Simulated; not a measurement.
# Run report: CrB, geometry relaxation (part 1 of 3)

- system: CrB (Cmcm, 4 atoms in the cell)
- method: DFT PBE, scalar-relativistic, plane waves, PAW, spin-polarised

The structure derives from an entry of the Crystallography Open Database. Figures and captions count atoms from 1; the log counts them from 0 in places.

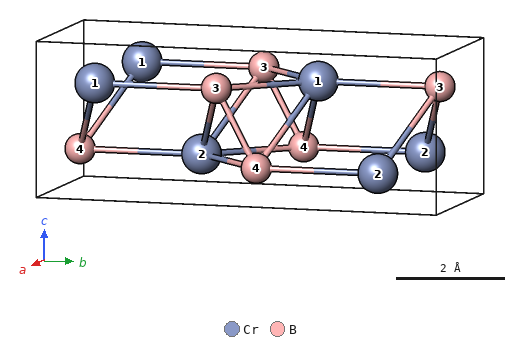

The input geometry (ball-and-stick view of the cell 2 times as large as that of the calculation, set on its symmetry axes, seen slightly off an axis; atoms are numbered from 1 in the order of the input). An atom can appear more than once, as a periodic image. Near neighbours in the periodic cell (some may lie outside the picture): Cr has 7 B at 2.13 to 2.37 Å; B has 2 B at 1.66 Å and 7 Cr at 2.13 to 2.37 Å.

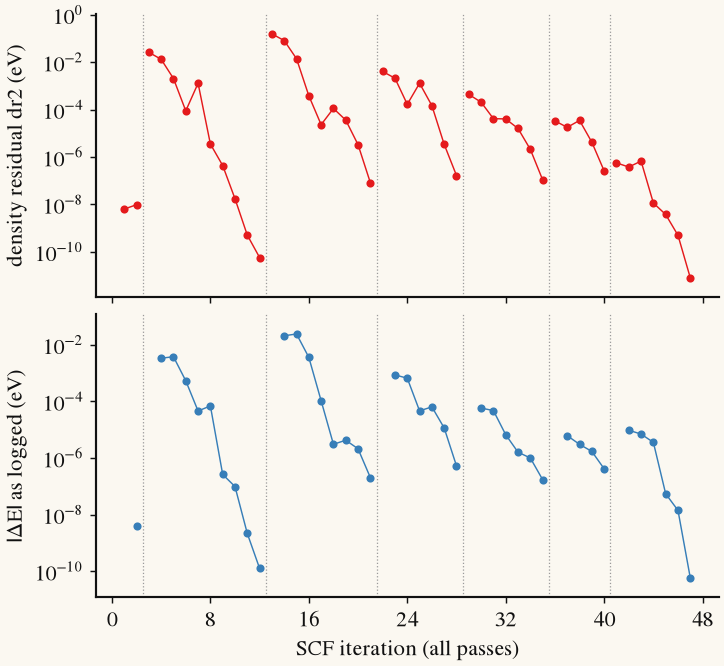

Convergence of the self-consistent field: density residual dr2 and size of the energy change against the SCF iteration. The dotted lines part the SCF passes of the relaxation: geometry steps, rejected trials and re-solves on a re-selected basis. The 7 passes take 2 to 10 iterations each, 47 in all.

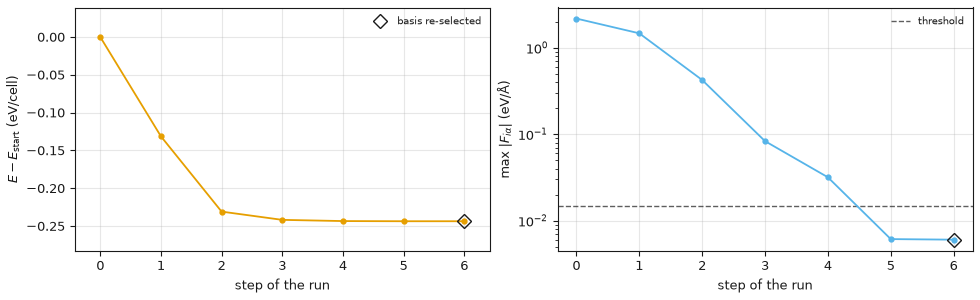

Progress of the relaxation, step by step (the first geometry is step 0 here and step 1 in the log).

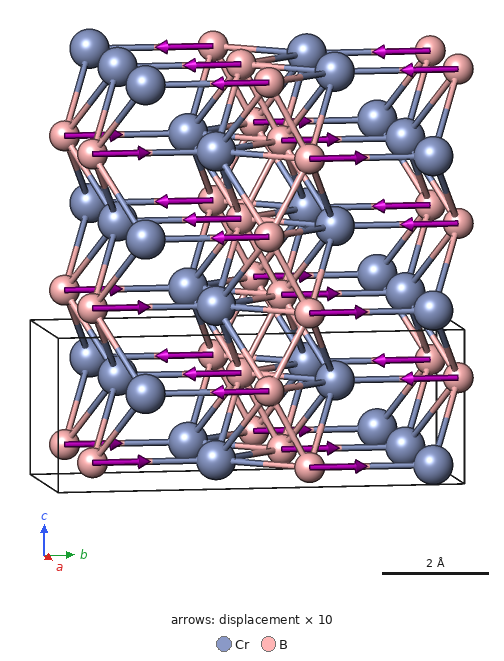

The starting structure with the displacements (without the part carried along by the change of the cell) as pink arrows, magnified 10 times (ball-and-stick view of the cell 2 times as large as that of the calculation, set on its symmetry axes, repeated 2 × 1 × 3, seen slightly off an axis). The largest moves relative to the cell, 0.11 Å, are those of B3 and B4. Largest moves by element: B 0.11 Å, Cr 0.01 Å. The drawn cell changes at constant volume: a 2.960 → 2.948 Å (−0.4 %), b 7.810 → 7.871 Å (+0.8 %), c 2.940 → 2.929 Å (−0.4 %). Distances before and after: B3–B4 1.665 → 1.781 Å, Cr1–B3 2.374 → 2.287 Å, Cr1–B4 2.217 → 2.173 Å. The space group stays Cmcm (No. 63). After 5 geometry steps the energy has fallen by 0.244 eV per cell of the calculation. The largest force component goes from 2.2 to 0.006 eV/Å. Pressure: −0.46 GPa at the start and −5.04 GPa at the end. A last SCF at the same geometry on a re-selected plane-wave basis shifts the energy by next to nothing (0.0 meV per cell of the calculation). (Atoms are counted from 1 in the order of the input.)

The input that produced these results follows, with the program's output.

The input
```yaml
crystal:
  lattice:
    - [1.4800004064, -3.9050010725, 0.0]
    - [1.4800004064, 3.9050010725, 0.0]
    - [0.0, 0.0, 2.9400008075]
  atoms:
    - { symbol: Cr, position: [0.854, 0.146, 0.75], spin: 0.05 }
    - { symbol: Cr, position: [0.146, 0.854, 0.25], spin: -0.05 }
    - { symbol: B, position: [0.55, 0.45, 0.75] }
    - { symbol: B, position: [0.45, 0.55, 0.25] }
basis:
  ecutwfc: 420
  ecutrho_ratio: 4
kpoints:
  mp_grid: { grid: [8, 8, 8] }
hamiltonian:
  xc: pbe
scf:
  occupations: { method: gaussian, width: 0.05 }
  lower_state_search: "off"
output:
  forces: true
  stress: true
  eigenvalues: true
  populations: true
magnetization:
  spin_polarized: true
relax:
  f_tol: 0.015
  max_steps: 40
  cell: { stress_tol: 0.15, fix: [volume] }
checkpoint:
  read: start.run
  write: ck
  compress: false
  write_wavefunctions: false
  write_every: 100000
```

Command:
```bash
dft run input.yaml --threads 4 --pin off --max-ram 8192MiB --backend cpu --events-out ev --progress --plain --runs-dir out
```

Log
```
Warning: checkpoint.read: spin seed differs: saved 45be5c810cf6…, current aeec89e52ff0…; the loaded state replaces the seed-built initial guess (but the starting_ns of a DFT+U solve that opens without the state's occupation matrices), so the run may converge into the producing seed's basin, or, where the symmetry group that follows from this deck's starting moments and starting_ns does not hold the saved magnetisation, lose that magnetisation at its first build. Where atoms have moved since the state was saved, this difference can also decide whether moments are moved with them. A self-consistent run of this deck without the state starts from its starting moments and, under a DFT+U term, its starting_ns
Engine: dft, aarch64-unknown-linux-gnu
Pseudopotentials: kind: paw
Pseudopotential: Cr, paw, valence charge 14, recommended cutoff 420 eV (normal), Cr.paw
Pseudopotential: B, paw, valence charge 3, recommended cutoff 420 eV (normal), B.paw
Functional definition: PBE
  parameter kappa = 0.804
  parameter beta = 0.06672455060314922
  exchange = pbe_x(kappa = kappa, mu = beta*pi^2/3)
  correlation = pbe_c(beta = beta)
Crystal: 4 atoms, lattice volume = 33.983 Å³
Basis set: ecut = 420 eV, 633 PW (Γ), exchange–correlation on 60×60×40 points (8 copies of the dense FFT grid, shifted against one another)
Bands: 22, of which v1, the nominal top of the filled ones, is band 17 counted from 1 (16 counted from 0)
Symmetry: 4 space group operations
Space group: Amm2 (ITA 38), of the structure as read, at distance tolerance 3.2e-5 Å
Magnetic group: BNS 63.460 (UNI 558), of the structure as read, at distance tolerance 3.2e-5 Å
k-points: 105 of 512 (time reversal used)
Non-local potential: Cr, projectors of the file, l = 0: 3, l = 1: 2, l = 2: 3, l = 3: 1
Non-local potential: B, projectors of the file, l = 0: 2, l = 1: 2, l = 2: 1
PAW form: soft (Blöchl's): semilocal exchange-correlation on the pseudo side does not see the compensation charge
PAW one-centre angular grid: Cr, 590 points (default); XC on 64 Gauss nodes
PAW one-centre angular grid: B, 110 points (default); XC on 64 Gauss nodes
Initial density: read from a saved state, or passed on in memory by an earlier SCF of this step, an earlier step, the calling program or the single point that the run made first
Stability of the state it starts from, as read at its close in the collinear treatment: not read negative (a value of 1 − χ₀K of 0.26, by a stability probe under the symmetry group of the SCF that read it); its run was given moments
Starting moments: Σ|m| = 0.1 μB on 2 of 4 sites; this step starts from the density that it was given
Initial wavefunctions: pseudopotential atomic-orbital guess
Functional: x = pbe(κ = 0.804, μ = 0.2195149727645171), c = pbe(β = 0.06672455060314922)
iter 1 solved again at ethr=1.88e-8 eV; its pass at ethr=3.10e-3 eV (dr2=6.38e-6 eV) is discarded
SCF iter   1: F=—  HF=-7069.180416 eV  |F-HF|=—  |Δ(HF+E_count)|=         —  Δρ=1.89e-6 (↑1.89e-6 ↓1.84e-6)  dr2=6.33e-9  dr2_m=2.83e-13  M=0.000 μB ∫|m|=0.000 μB  β_m=0.30  ethr=1.88e-8  ⟨swp⟩=3.0  Hψ=29659  notcnv=0
preconditioner: auto → Kerker (q_TF=auto, 2.729 Å⁻¹)  [metal: Δε(μ)=0.036 eV  Ē_g=5.850 eV  σ=0.050 eV  W_gap=0.39  n_scr=12 (ndim 8)  ℏωp=27.0 eV  f_vac=0.000  D(μ)=1.83/eV (n_scr^D=20)]
spin=Collinear: Kerker preconditioning applied to the charge; magnetization (m = ρ↑ − ρ↓) channel mixes plain (no charge-response kernel on spin).
SCF iter   2: F=-7069.180416 eV  HF=-7069.180416 eV  |F-HF|=9.55e-9  |Δ(HF+E_count)|=   3.96e-9  Δρ=2.41e-6 (↑2.35e-6 ↓2.41e-6)  dr2=9.70e-9  dr2_m=2.72e-13  M=0.000 μB ∫|m|=0.000 μB  ethr=1.86e-11  ⟨swp⟩=4.1  Hψ=14402  notcnv=0
WARN: the starting moments were not kept: the SCF closed with an absolute magnetisation of 2.3e-6 μB, where they sum to 0.1 μB in size (2 sites). That is at most 0.1 of that sum. Measured as dr2_m measures the in/out step, that magnetisation stands 2.5e-12 eV from none, at or under the dr2_threshold of 1.0e-7 eV: it is no larger than a step whose dr2_m would equal this threshold. The system may hold no moment; this SCF shows only that its start led to no more than that. This SCF took its magnetisation from a saved state (the deck's checkpoint.read, a session's seed or a resume), or from the single point or search that the run made first, and not from the starting moments. Where the run's atoms have moved since that state, how it is taken is a key of its own (checkpoint.density_extrapolation: follow_atoms, where typed, takes the whole of its magnetisation to them with its atoms, but for some exceptions; the density_extrapolation keyword of a session's seed is the same key). To be rid of a resumed run's state, run its deck in a fresh run directory. To be rid of the state of a single point that the run made first, give starting moments in the input or, where a deck that gives them still makes one, type scf.lower_state_search: off. To try another start, run it without that state.
SCF 1 converged in 2 iterations: F = -7069.180416 eV  dr2 = 9.70e-9
  greatest PAW one-centre occupation: 1.000 electrons in one spin orbital (limit 2), on the Cr atom at site 1 (counted from 0), in its partial waves of l = 0
relax step   1: F+E_penalty+E_count = -7069.18041610 eV  Δ(F+E_penalty+E_count) = +0.000e0 eV  max|allowed force component| = 2.181e0 eV/Å  Δτ_max = 0.0000 Å  P = -0.458 GPa  Ω = 33.983 Å³  fix = [volume]  reactions: volume -0.458 GPa  (2 SCF iters, dr2 threshold 1.00e-7 eV, accepted)
Initial density: handed on by an earlier stage of this run
Initial wavefunctions: those handed on with the density
iter 1 solved again at ethr=7.64e-5 eV; its pass at ethr=3.10e-3 eV (dr2=2.60e-2 eV) is discarded
SCF iter   1: F=—  HF=-7069.319474 eV  |F-HF|=—  |Δ(HF+E_count)|=         —  Δρ=3.32e-3 (↑3.32e-3 ↓3.32e-3)  dr2=2.58e-2  dr2_m=2.60e-7  M=-0.000 μB ∫|m|=0.000 μB  β_m=0.30  ethr=7.64e-5  ⟨swp⟩=1.0  Hψ=23494  notcnv=0
preconditioner: auto → Kerker (q_TF=auto, 2.729 Å⁻¹)  [metal: Δε(μ)=0.045 eV  Ē_g=5.836 eV  σ=0.050 eV  W_gap=0.47  n_scr=12 (ndim 8)  ℏωp=27.0 eV  f_vac=0.000  D(μ)=1.73/eV (n_scr^D=12)]
spin=Collinear: Kerker preconditioning applied to the charge; magnetization (m = ρ↑ − ρ↓) channel mixes plain (no charge-response kernel on spin).
SCF iter   2: F=—  HF=-7069.316133 eV  |F-HF|=—  |Δ(HF+E_count)|=   3.34e-3  Δρ=2.40e-3 (↑2.40e-3 ↓2.40e-3)  dr2=1.31e-2  dr2_m=1.37e-7  M=0.000 μB ∫|m|=0.000 μB  β_m=0.61  ethr=7.59e-5  ⟨swp⟩=1.0  Hψ=4620  notcnv=0
SCF iter   3: F=—  HF=-7069.312358 eV  |F-HF|=—  |Δ(HF+E_count)|=   3.77e-3  Δρ=1.04e-3 (↑1.04e-3 ↓1.04e-3)  dr2=2.03e-3  dr2_m=3.11e-9  M=0.000 μB ∫|m|=0.000 μB  β_m=0.55  ethr=3.86e-5  ⟨swp⟩=2.0  Hψ=7522  notcnv=0
SCF iter   4: F=—  HF=-7069.311827 eV  |F-HF|=—  |Δ(HF+E_count)|=   5.32e-4  Δρ=2.35e-4 (↑2.35e-4 ↓2.35e-4)  dr2=8.79e-5  dr2_m=6.42e-10  M=0.000 μB ∫|m|=0.000 μB  β_m=0.72  ethr=5.98e-6  ⟨swp⟩=2.0  Hψ=6398  notcnv=0
SCF iter   5: F=—  HF=-7069.311872 eV  |F-HF|=—  |Δ(HF+E_count)|=   4.56e-5  Δρ=8.54e-4 (↑8.53e-4 ↓8.54e-4)  dr2=1.28e-3  dr2_m=4.79e-11  M=0.000 μB ∫|m|=0.000 μB  β_m=0.72  ethr=2.58e-7  ⟨swp⟩=2.6  Hψ=7476  notcnv=0
SCF iter   6: F=—  HF=-7069.311803 eV  |F-HF|=—  |Δ(HF+E_count)|=   6.91e-5  Δρ=5.00e-5 (↑5.00e-5 ↓4.97e-5)  dr2=3.51e-6  dr2_m=1.94e-11  M=0.000 μB ∫|m|=0.000 μB  β_m=0.86  ethr=2.58e-7  ⟨swp⟩=2.3  Hψ=6548  notcnv=0
SCF iter   7: F=—  HF=-7069.311803 eV  |F-HF|=—  |Δ(HF+E_count)|=   2.62e-7  Δρ=1.74e-5 (↑1.74e-5 ↓1.74e-5)  dr2=4.35e-7  dr2_m=6.54e-12  M=0.000 μB ∫|m|=0.000 μB  β_m=0.93  ethr=1.03e-8  ⟨swp⟩=1.2  Hψ=4761  notcnv=0
iter 8 did not close the SCF: its close was put off until two iterations running show no level that it waits for move by more than its bar (scf_convergence_deferred on its scf_iter line)
SCF iter   8: F=-7069.311803 eV  HF=-7069.311803 eV  |F-HF|=1.15e-8  |Δ(HF+E_count)|=   9.79e-8  Δρ=3.85e-6 (↑3.84e-6 ↓3.85e-6)  dr2=1.73e-8  dr2_m=2.89e-12  M=0.000 μB ∫|m|=0.000 μB  β_m=0.96  ethr=1.18e-9  ⟨swp⟩=4.4  Hψ=16509  notcnv=0
iter 9 did not close the SCF: its close was put off until two iterations running show no level that it waits for move by more than its bar (scf_convergence_deferred on its scf_iter line)
SCF iter   9: F=-7069.311803 eV  HF=-7069.311803 eV  |F-HF|=4.76e-10  |Δ(HF+E_count)|=   2.15e-9  Δρ=6.61e-7 (↑6.61e-7 ↓6.36e-7)  dr2=5.05e-10  dr2_m=1.32e-12  M=0.000 μB ∫|m|=0.000 μB  β_m=0.96  ethr=5.09e-11  ⟨swp⟩=1.0  Hψ=11282  notcnv=0
SCF iter  10: F=-7069.311803 eV  HF=-7069.311803 eV  |F-HF|=3.91e-11  |Δ(HF+E_count)|=  1.26e-10  Δρ=2.39e-7 (↑2.35e-7 ↓2.39e-7)  dr2=5.74e-11  dr2_m=6.77e-13  M=0.000 μB ∫|m|=0.000 μB  ethr=1.49e-12  ⟨swp⟩=1.0  Hψ=12502  notcnv=0
the starting moments were not kept: the SCF closed with an absolute magnetisation of 3.3e-6 μB, where they sum to 0.1 μB in size (2 sites). That is at most 0.1 of that sum. Measured as dr2_m measures the in/out step, that magnetisation stands 5.0e-12 eV from none, at or under the dr2_threshold of 4.0e-7 eV: it is no larger than a step whose dr2_m would equal this threshold.
SCF 2 converged in 10 iterations: F = -7069.311803 eV  dr2 = 5.74e-11
relax step   2: F+E_penalty+E_count = -7069.31180303 eV  Δ(F+E_penalty+E_count) = -1.314e-1 eV  max|allowed force component| = 1.472e0 eV/Å  Δτ_max = 0.0335 Å  P = -2.453 GPa  Ω = 33.983 Å³  energy of the carried Pulay correction = +1.456e-17 eV  fix = [volume]  reactions: volume -2.453 GPa  (10 SCF iters, dr2 threshold 4.00e-7 eV, accepted)
iter 1 solved again at ethr=4.58e-4 eV; its pass at ethr=3.10e-3 eV (dr2=1.56e-1 eV) is discarded
SCF iter   1: F=—  HF=-7069.459770 eV  |F-HF|=—  |Δ(HF+E_count)|=         —  Δρ=8.22e-3 (↑8.22e-3 ↓8.22e-3)  dr2=1.55e-1  dr2_m=2.23e-6  M=0.000 μB ∫|m|=0.000 μB  β_m=0.30  ethr=4.58e-4  ⟨swp⟩=1.0  Hψ=24432  notcnv=0
preconditioner: auto → Kerker (q_TF=auto, 2.729 Å⁻¹)  [metal: Δε(μ)=0.014 eV  Ē_g=5.787 eV  σ=0.050 eV  W_gap=0.16  n_scr=12 (ndim 8)  ℏωp=27.0 eV  f_vac=0.000  D(μ)=3.19/eV (n_scr^D=38)]
spin=Collinear: Kerker preconditioning applied to the charge; magnetization (m = ρ↑ − ρ↓) channel mixes plain (no charge-response kernel on spin).
SCF iter   2: F=—  HF=-7069.439021 eV  |F-HF|=—  |Δ(HF+E_count)|=   2.07e-2  Δρ=5.97e-3 (↑5.97e-3 ↓5.97e-3)  dr2=8.07e-2  dr2_m=1.13e-6  M=-0.000 μB ∫|m|=0.000 μB  β_m=0.63  ethr=4.56e-4  ⟨swp⟩=2.0  Hψ=5072  notcnv=0
SCF iter   3: F=—  HF=-7069.414983 eV  |F-HF|=—  |Δ(HF+E_count)|=   2.40e-2  Δρ=2.74e-3 (↑2.74e-3 ↓2.74e-3)  dr2=1.39e-2  dr2_m=1.29e-8  M=-0.000 μB ∫|m|=0.000 μB  β_m=0.55  ethr=2.37e-4  ⟨swp⟩=2.0  Hψ=7518  notcnv=0
SCF iter   4: F=—  HF=-7069.411406 eV  |F-HF|=—  |Δ(HF+E_count)|=   3.58e-3  Δρ=5.05e-4 (↑5.05e-4 ↓5.04e-4)  dr2=3.81e-4  dr2_m=1.01e-8  M=-0.000 μB ∫|m|=0.000 μB  β_m=0.70  ethr=4.08e-5  ⟨swp⟩=2.1  Hψ=7598  notcnv=0  defer=26
SCF iter   5: F=—  HF=-7069.411301 eV  |F-HF|=—  |Δ(HF+E_count)|=   1.05e-4  Δρ=1.38e-4 (↑1.38e-4 ↓1.38e-4)  dr2=2.30e-5  dr2_m=4.02e-10  M=-0.000 μB ∫|m|=0.000 μB  β_m=0.81  ethr=1.12e-6  ⟨swp⟩=2.1  Hψ=7130  notcnv=0  defer=26
SCF iter   6: F=—  HF=-7069.411304 eV  |F-HF|=—  |Δ(HF+E_count)|=   3.04e-6  Δρ=2.53e-4 (↑2.53e-4 ↓2.53e-4)  dr2=1.11e-4  dr2_m=5.32e-12  M=-0.000 μB ∫|m|=0.000 μB  β_m=0.81  ethr=6.76e-8  ⟨swp⟩=2.0  Hψ=6158  notcnv=0  defer=26
SCF iter   7: F=—  HF=-7069.411300 eV  |F-HF|=—  |Δ(HF+E_count)|=   4.24e-6  Δρ=1.44e-4 (↑1.44e-4 ↓1.44e-4)  dr2=3.58e-5  dr2_m=5.22e-12  M=-0.000 μB ∫|m|=0.000 μB  β_m=0.68  ethr=6.76e-8  ⟨swp⟩=2.1  Hψ=5902  notcnv=0  defer=26
SCF iter   8: F=—  HF=-7069.411298 eV  |F-HF|=—  |Δ(HF+E_count)|=   2.11e-6  Δρ=4.35e-5 (↑4.34e-5 ↓4.35e-5)  dr2=3.29e-6  dr2_m=2.51e-12  M=-0.000 μB ∫|m|=0.000 μB  β_m=0.84  ethr=6.76e-8  ⟨swp⟩=1.1  Hψ=4510  notcnv=0  defer=26
SCF iter   9: F=-7069.411297 eV  HF=-7069.411297 eV  |F-HF|=7.76e-8  |Δ(HF+E_count)|=   2.03e-7  Δρ=6.93e-6 (↑6.81e-6 ↓6.93e-6)  dr2=8.21e-8  dr2_m=1.23e-12  M=-0.000 μB ∫|m|=0.000 μB  ethr=1.18e-9  ⟨swp⟩=2.9  Hψ=14695  notcnv=0
the starting moments were not kept: the SCF closed with an absolute magnetisation of 4.5e-6 μB, where they sum to 0.1 μB in size (2 sites). That is at most 0.1 of that sum. Measured as dr2_m measures the in/out step, that magnetisation stands 9.5e-12 eV from none, at or under the dr2_threshold of 4.0e-7 eV: it is no larger than a step whose dr2_m would equal this threshold.
SCF 3 converged in 9 iterations: F = -7069.411297 eV  dr2 = 8.21e-8
  greatest PAW one-centre occupation: 1.000 electrons in one spin orbital (limit 2), on the Cr atom at site 0 (counted from 0), in its partial waves of l = 0
relax step   3: F+E_penalty+E_count = -7069.41129724 eV  Δ(F+E_penalty+E_count) = -9.949e-2 eV  max|allowed force component| = 4.249e-1 eV/Å  Δτ_max = 0.0834 Å  P = -5.219 GPa  Ω = 33.983 Å³  fix = [volume]  reactions: volume -5.219 GPa  (9 SCF iters, dr2 threshold 4.00e-7 eV, accepted)
Basis set: ecut = 420 eV, 641 PW (Γ), exchange–correlation on 60×60×40 points (8 copies of the dense FFT grid, shifted against one another)
iter 1 solved again at ethr=1.19e-5 eV; its pass at ethr=3.10e-3 eV (dr2=4.04e-3 eV) is discarded
```

Time and hardware: the PBE fixed-volume relaxation behind this (4 atoms in its input) needed 27 s of wall time on 4 threads of Arm Neoverse V2, with a peak memory of 0.49 GiB. The host was shared, and the program was a development build.
